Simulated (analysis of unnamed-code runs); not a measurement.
# Configuration coordinates: Cd_Zn in Li₂ZnCl₄

Cd on a Zn site (Cd_Zn) in Li₂ZnCl₄ (Fd3̄m), charge −1, in a supercell of 56 atoms. The excited state was held by fixing the occupations (ΔSCF, PBEsol). Points are runs on the straight line between the two relaxed structures, lines harmonic fits. The two panels have one scale, with a break between them.

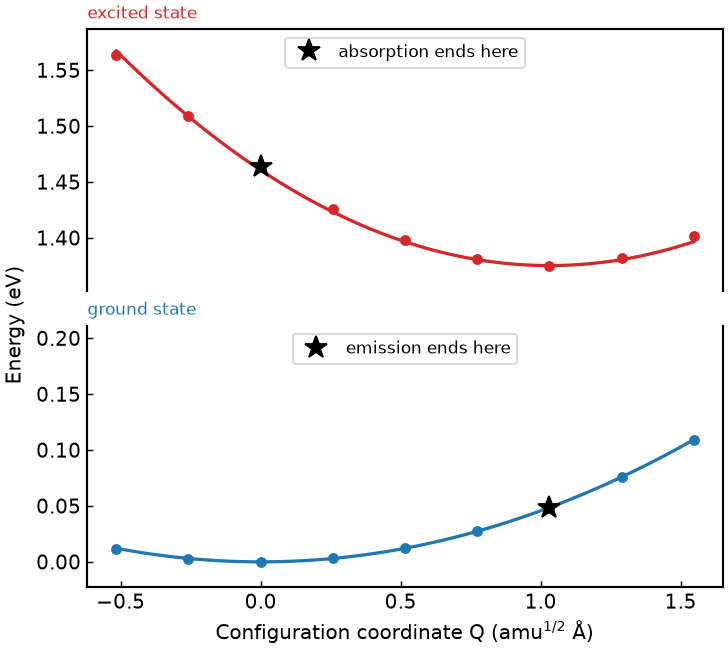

The two minima lie 1.03 amu¹ᐟ² Å apart, and the upper one is 1.38 eV higher. Absorption, straight up from the ground state's minimum, takes 1.46 eV and emission gives back 1.33 eV, so the Stokes shift is 0.14 eV. The zero-phonon line between the minima is at 1.38 eV. The curvatures amount to vibrations of 20 meV below and 26 meV above; with the relaxation energies of 0.05 and 0.09 eV this gives Huang–Rhys factors of 2.5 and 3.4. Whether Li₂ZnCl₄ takes this structure at room conditions isn't tested here. One effective coordinate stands for all vibrations here.

Unless a measurement is named, the values are calculated.

Measured cost of this study's runs, whether or not they are used above, all on 4 threads of Arm Neoverse V2, shared host:

| run | level | formula | atoms | charge | k-mesh | cutoff | runs | wall time |
| --- | --- | --- | --- | --- | --- | --- | --- | --- |
| relaxation of atoms | PBEsol, spin-polarised | Li16Zn7CdCl32 | 56 | -1 | 1×1×1 | 420 eV | 1 | 77 s |
| write-host-input (post-processing) | PBEsol | Li2ZnCl4 | 14 | 0 | – | – | 2 | 0.52 to 0.64 s each |
| relaxation of atoms | PBEsol | Li2ZnCl4 | 56 | 0 | 1×1×1 | 420 eV | 1 | 12 s |
| SCF and fields at the nuclei, from a saved state | PBEsol, spin-polarised | Li16Zn7CdCl32 | 56 | -1 | 1×1×1 | 420 eV | 1 | 15 s |
| SCF, from a saved state | PBEsol | Li16Zn7CdCl32 | 56 | 0 | 1×1×1 | 420 eV | 1 | 9.3 s |
| SCF | PBEsol | Li2ZnCl4 | 56 | 0 | 1×1×1 | 420 eV | 1 | 11 s |
| SCF and bands | PBEsol | Li2ZnCl4 | 14 | 0 | 5×5×5 | 420 eV | 1 | 11 s |
| place-levels (post-processing) | PBEsol | Li16Zn7CdCl32 | 56 | 0 | – | – | 1 | 0.15 s |
| SCF, from a saved state | PBEsol, spin-polarised | Li16Zn7CdCl32 | 56 | -1 | 1×1×1 | 420 eV | 20 | 4.1 to 22 s each |
| relaxation of atoms, from a saved state | PBEsol, spin-polarised | Li16Zn7CdCl32 | 56 | -1 | 1×1×1 | 420 eV | 1 | 63 s |

Each time is that of one step. Some steps read the files of earlier runs, which need not all be listed here.
